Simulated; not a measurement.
# CdSe (P6_3mc): the host for defect calculations, part 2 of 2

Before any defect goes in: CdSe (P6_3mc) at rest, and how it screens a charge.

Plane-wave PAW DFT, r2SCAN; relaxation of the host's cell and atoms; PAW set soft_1 (the session's first sound run).

So far. Step 3 (Dielectric tensors of the host): The principal values of the electronic dielectric tensor are 8.02, 8.02 and 8.09. The principal values of the static dielectric tensor are 11.43, 11.43 and 12.09.

### 6. Defect free supercell relaxed from its symmetric sites

This cell, the one that will hold the defects, is built from the relaxed host. Its coarser k-points can move the atoms a little, so it is relaxed from the symmetric sites, as the reference for the test of stability.

This step: plane-wave PAW DFT, r2SCAN; relaxation of the defect-free supercell from its symmetric sites; PAW set soft_1.

Contents of pristine.symmetric/input.yaml:

```yaml
crystal:
  lattice:
    - [13.02269516, 0.0, 0.0]
    - [-6.51134758, 11.2779848343, 0.0]
    - [0.0, 0.0, 14.1593269417]
  atoms:
    - { symbol: Cd, position: [0.1111111111, 0.2222222222, 2.8612e-05] }
    - { symbol: Cd, position: [0.2222222222, 0.1111111111, 0.250028612] }
    - { symbol: Se, position: [0.1111111111, 0.2222222222, 0.187971388] }
    - { symbol: Se, position: [0.2222222222, 0.1111111111, 0.437971388] }
    - { symbol: Cd, position: [0.1111111111, 0.2222222222, 0.500028612] }
    - { symbol: Cd, position: [0.2222222222, 0.1111111111, 0.7500286119] }
    - { symbol: Se, position: [0.1111111111, 0.2222222222, 0.687971388] }
    - { symbol: Se, position: [0.2222222222, 0.1111111111, 0.937971388] }
    - { symbol: Cd, position: [0.1111111111, 0.5555555556, 2.8612e-05] }
    - { symbol: Cd, position: [0.2222222222, 0.4444444444, 0.250028612] }
    - { symbol: Se, position: [0.1111111111, 0.5555555556, 0.187971388] }
    - { symbol: Se, position: [0.2222222222, 0.4444444444, 0.437971388] }
    - { symbol: Cd, position: [0.1111111111, 0.5555555556, 0.500028612] }
    - { symbol: Cd, position: [0.2222222222, 0.4444444444, 0.7500286119] }
    - { symbol: Se, position: [0.1111111111, 0.5555555556, 0.687971388] }
    - { symbol: Se, position: [0.2222222222, 0.4444444444, 0.937971388] }
    - { symbol: Cd, position: [0.1111111111, 0.8888888889, 2.8612e-05] }
    - { symbol: Cd, position: [0.2222222222, 0.7777777778, 0.250028612] }
    - { symbol: Se, position: [0.1111111111, 0.8888888889, 0.187971388] }
    - { symbol: Se, position: [0.2222222222, 0.7777777778, 0.437971388] }
    - { symbol: Cd, position: [0.1111111111, 0.8888888889, 0.500028612] }
    - { symbol: Cd, position: [0.2222222222, 0.7777777778, 0.7500286119] }
    - { symbol: Se, position: [0.1111111111, 0.8888888889, 0.687971388] }
    - { symbol: Se, position: [0.2222222222, 0.7777777778, 0.937971388] }
    - { symbol: Cd, position: [0.4444444444, 0.2222222222, 2.8612e-05] }
    - { symbol: Cd, position: [0.5555555556, 0.1111111111, 0.250028612] }
    - { symbol: Se, position: [0.4444444444, 0.2222222222, 0.187971388] }
    - { symbol: Se, position: [0.5555555556, 0.1111111111, 0.437971388] }
    - { symbol: Cd, position: [0.4444444444, 0.2222222222, 0.500028612] }
    - { symbol: Cd, position: [0.5555555556, 0.1111111111, 0.7500286119] }
    - { symbol: Se, position: [0.4444444444, 0.2222222222, 0.687971388] }
    - { symbol: Se, position: [0.5555555556, 0.1111111111, 0.937971388] }
    - { symbol: Cd, position: [0.4444444444, 0.5555555556, 2.8612e-05] }
    - { symbol: Cd, position: [0.5555555556, 0.4444444444, 0.250028612] }
    - { symbol: Se, position: [0.4444444444, 0.5555555556, 0.187971388] }
    - { symbol: Se, position: [0.5555555556, 0.4444444444, 0.437971388] }
    - { symbol: Cd, position: [0.4444444444, 0.5555555556, 0.500028612] }
    - { symbol: Cd, position: [0.5555555556, 0.4444444444, 0.7500286119] }
    - { symbol: Se, position: [0.4444444444, 0.5555555556, 0.687971388] }
    - { symbol: Se, position: [0.5555555556, 0.4444444444, 0.937971388] }
    - { symbol: Cd, position: [0.4444444444, 0.8888888889, 2.8612e-05] }
    - { symbol: Cd, position: [0.5555555556, 0.7777777778, 0.250028612] }
    - { symbol: Se, position: [0.4444444444, 0.8888888889, 0.187971388] }
    - { symbol: Se, position: [0.5555555556, 0.7777777778, 0.437971388] }
    - { symbol: Cd, position: [0.4444444444, 0.8888888889, 0.500028612] }
    - { symbol: Cd, position: [0.5555555556, 0.7777777778, 0.7500286119] }
    - { symbol: Se, position: [0.4444444444, 0.8888888889, 0.687971388] }
    - { symbol: Se, position: [0.5555555556, 0.7777777778, 0.937971388] }
    - { symbol: Cd, position: [0.7777777778, 0.2222222222, 2.8612e-05] }
    - { symbol: Cd, position: [0.8888888889, 0.1111111111, 0.250028612] }
    - { symbol: Se, position: [0.7777777778, 0.2222222222, 0.187971388] }
    - { symbol: Se, position: [0.8888888889, 0.1111111111, 0.437971388] }
    - { symbol: Cd, position: [0.7777777778, 0.2222222222, 0.500028612] }
    - { symbol: Cd, position: [0.8888888889, 0.1111111111, 0.7500286119] }
    - { symbol: Se, position: [0.7777777778, 0.2222222222, 0.687971388] }
    - { symbol: Se, position: [0.8888888889, 0.1111111111, 0.937971388] }
    - { symbol: Cd, position: [0.7777777778, 0.5555555556, 2.8612e-05] }
    - { symbol: Cd, position: [0.8888888889, 0.4444444444, 0.250028612] }
    - { symbol: Se, position: [0.7777777778, 0.5555555556, 0.187971388] }
    - { symbol: Se, position: [0.8888888889, 0.4444444444, 0.437971388] }
    - { symbol: Cd, position: [0.7777777778, 0.5555555556, 0.500028612] }
    - { symbol: Cd, position: [0.8888888889, 0.4444444444, 0.7500286119] }
    - { symbol: Se, position: [0.7777777778, 0.5555555556, 0.687971388] }
    - { symbol: Se, position: [0.8888888889, 0.4444444444, 0.937971388] }
    - { symbol: Cd, position: [0.7777777778, 0.8888888889, 2.8612e-05] }
    - { symbol: Cd, position: [0.8888888889, 0.7777777778, 0.250028612] }
    - { symbol: Se, position: [0.7777777778, 0.8888888889, 0.187971388] }
    - { symbol: Se, position: [0.8888888889, 0.7777777778, 0.437971388] }
    - { symbol: Cd, position: [0.7777777778, 0.8888888889, 0.500028612] }
    - { symbol: Cd, position: [0.8888888889, 0.7777777778, 0.7500286119] }
    - { symbol: Se, position: [0.7777777778, 0.8888888889, 0.687971388] }
    - { symbol: Se, position: [0.8888888889, 0.7777777778, 0.937971388] }
basis:
  ecutwfc: 500
  xc_grid: 2
hamiltonian:
  xc: r2scan
  pseudopotentials: { kind: paw, paw: { folder: soft_1 } }
kpoints:
  mp_grid: { grid: [1, 1, 1], shift: [0.25, 0.25, 0.25] }
scf:
  occupations: { method: fermi_dirac, width: 0.01 }
  max_iter: 80
output:
  forces: true
relax:
  f_tol: 0.01
  max_steps: 60
  escape_saddle: false
checkpoint:
  write: "../pristine.symmetric.run"
  compress: false
  write_wavefunctions: false
  write_every: 100000
```

Command:

```console
> dft run input.yaml --threads 32 --pin off --max-ram 56524MiB --backend cuda --events-out ev --progress --plain --runs-dir out --max-vram 78GiB
```

Output:

```text
[...]
Crystal: 72 atoms, lattice volume = 2079.577 Å³
Basis set: ecut = 500 eV, 52785 PW (Γ), exchange–correlation on 192×192×216 points (8 copies of the dense FFT grid, shifted against one another)
Bands: 778, of which v1, the nominal top of the filled ones, is band 648 counted from 1 (647 counted from 0)
[...]
k-points: 1
[...]
SCF iter   8: F=-494925.805737 eV  HF=-494925.805736 eV  |F-HF|=9.78e-7  |Δ(HF+E_count)|=   3.03e-5  Δρ=7.05e-6  dr2=1.26e-6  dr2_τ=4.65e-8  ethr=1.93e-10  ⟨swp⟩=2.0  Hψ=2551  notcnv=0
SCF 1 converged in 8 iterations: F = -494925.805737 eV  dr2 = 1.26e-6
[...]
relax step   1: F+E_penalty+E_count = -494925.80573694 eV  Δ(F+E_penalty+E_count) = +0.000e0 eV  max|allowed force component| = 1.756e-2 eV/Å  Δτ_max = 0.0000 Å  (8 SCF iters, dr2 threshold 2.50e-6 eV [...]
[...]
SCF iter   1: F=—  HF=-494925.676318 eV  |F-HF|=—  |Δ(HF+E_count)|=         —  Δρ=8.11e-4  dr2=1.21e-2  dr2_τ=2.15e-1  ethr=8.64e-7  ⟨swp⟩=2.0  Hψ=2057  notcnv=0  defer=99
automatic band count: iteration 1 solves 751 bands in place of 778: the levels show a gap, and the empty bands left out lie too high to hold charge; the band table lists the bands solved (type scf.n_e [...]
[...]
relax step   2: F+E_penalty+E_count = -494925.80912293 eV  Δ(F+E_penalty+E_count) = -3.386e-3 eV  max|allowed force component| = 2.615e-3 eV/Å  Δτ_max = 0.0074 Å  (8 SCF iters, accepted)
[...]
SCF 3 converged in 2 iterations: F = -494925.809123 eV  dr2 = 7.27e-9
SCF converged after 2 iterations
[...]
```

Elapsed: 4.9 s, on 1 × NVIDIA GB200 with 32 threads of Arm Neoverse V2, shared host; peak memory 1.7 GiB; 11 s of CPU time.

Relaxation path:

```csv
step,energy less that of the first step (eV),largest force component (eV/Å)
1,0.0000,0.0176
2,-0.0034,0.0026
```

From the first step to the last the energy fell by 0.003 eV, and the largest move was 0.008 Å (Cd61 and 34 other atoms alike).

### 7. Defect free supercell relaxed from displaced atoms

This step: plane-wave PAW DFT, r2SCAN; relaxation of the defect-free supercell from random displacements, a test of the host's stability; PAW set soft_1.

pristine.rattled/input.yaml, as its differences from pristine.symmetric/input.yaml of step 6:

```diff
@@ -93,6 +93,6 @@
   f_tol: 0.01
-  max_steps: 60
-  escape_saddle: false
+  max_steps: 120
+  random_displacement: { amplitude: 0.08, seed: 5546 }
 checkpoint:
-  write: "../pristine.symmetric.run"
+  write: "../pristine.rattled.run"
   compress: false
```

Output:

```text
[...]
Crystal: 72 atoms, lattice volume = 2079.577 Å³
Basis set: ecut = 500 eV, 52785 PW (Γ), exchange–correlation on 192×192×216 points (8 copies of the dense FFT grid, shifted against one another)
Bands: 778, of which v1, the nominal top of the filled ones, is band 648 counted from 1 (647 counted from 0)
[...]
k-points: 1
[...]
SCF 1 converged in 9 iterations: F = -494924.613890 eV  dr2 = 5.71e-7
[...]
relax step   1: F+E_penalty+E_count = -494924.61389049 eV  Δ(F+E_penalty+E_count) = +0.000e0 eV  max|allowed force component| = 7.940e-1 eV/Å  Δτ_max = 0.0000 Å  (9 SCF iters, dr2 threshold 2.50e-6 eV [...]
[...]
relax step   5: F+E_penalty+E_count = -494925.80911217 eV  Δ(F+E_penalty+E_count) = -1.076e-3 eV  max|allowed force component| = 8.502e-3 eV/Å  Δτ_max = 0.0072 Å  (8 SCF iters, accepted)
[...]
SCF 6 converged in 2 iterations: F = -494925.809112 eV  dr2 = 5.86e-10
SCF converged after 2 iterations
[...]
```

It took 7.9 s on 1 × NVIDIA GB200 with 32 threads; peak memory 1.6 GiB.

Relaxation path:

```csv
step,energy less that of the first step (eV),largest force component (eV/Å)
1,0.0000,0.7940
2,-0.7437,0.7725
3,-1.1941,0.0275
4,-1.1941,0.0271
5,-1.1952,0.0085
```

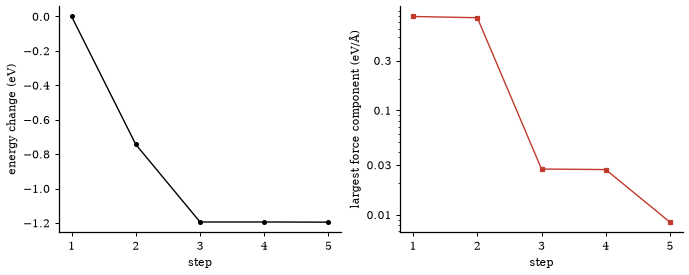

Energy and largest force along the relaxation.

The atoms that moved most (Å, from the sites as typed, ahead of the random displacement, the mean shift of all atoms taken out):

| atom | dx | dy | dz | length |
| --- | --- | --- | --- | --- |
| Cd25 | -0.015 | 0.007 | -0.005 | 0.017 |
| Cd5 | -0.012 | 0.010 | -0.006 | 0.017 |
| Cd9 | -0.011 | 0.010 | -0.006 | 0.016 |
| Cd14 | 0.013 | -0.009 | 0.000 | 0.016 |
| Cd1 | -0.013 | 0.008 | 0.002 | 0.015 |
| Cd58 | 0.013 | -0.004 | -0.005 | 0.014 |
| Cd21 | -0.010 | 0.009 | -0.003 | 0.014 |
| Cd22 | 0.009 | -0.007 | -0.008 | 0.014 |

The relaxation ends 17 meV an atom lower than the displaced start, with a largest force component of 0.0085 eV/Å.

### 8. Results

| Quantity | Value |
| --- | --- |
| primitive cell vectors, lengths | 4.341, 4.341, 7.080 Å |
| electronic dielectric constant | principal values (8.02, 8.02, 8.09) |
| static dielectric constant | principal values (11.43, 11.43, 12.09) |
| gap on the k-mesh of the response run (PBEsol) | 0.48 eV |
| supercell relaxed in its symmetry less the displaced and relaxed one | 0.000 eV |
| energy an atom at one point at (¼, ¼, ¼) less that on the dense mesh | -0.014 eV |

**Reading.** Step 7: The energy fell by 1.195 eV from the randomly displaced start; against the sites as typed, Cd25 ends farthest off, by 0.02 Å, once the mean shift is taken out. The displaced cell ends within 0.01 eV of the symmetric one relaxed in its symmetry, so no lower structure shows in this supercell. The k-mesh can miss the band edges, so this gap is an upper bound at this level. All at zero temperature.

[Logs are printed without paths, hosts, clocks, repeated set-up lines and the standing remarks that a program may print on its own settings, such as how far it seeks lower states.]

[Hosts, paths, dates, database ids (printed as entryN), source tags and the programs' standing remarks are cut or masked in the printed files.]

[Runs of the host that timed out are not shown.]

[For some hosts the program warned that the k-mesh of the response run may be too coarse for force constants and the static dielectric constant; such warnings are not always shown.]

[The program warned that the k-mesh of a response run behind this text may be too coarse: force constants, and the static dielectric constant and all else formed from them, are not shown converged.]
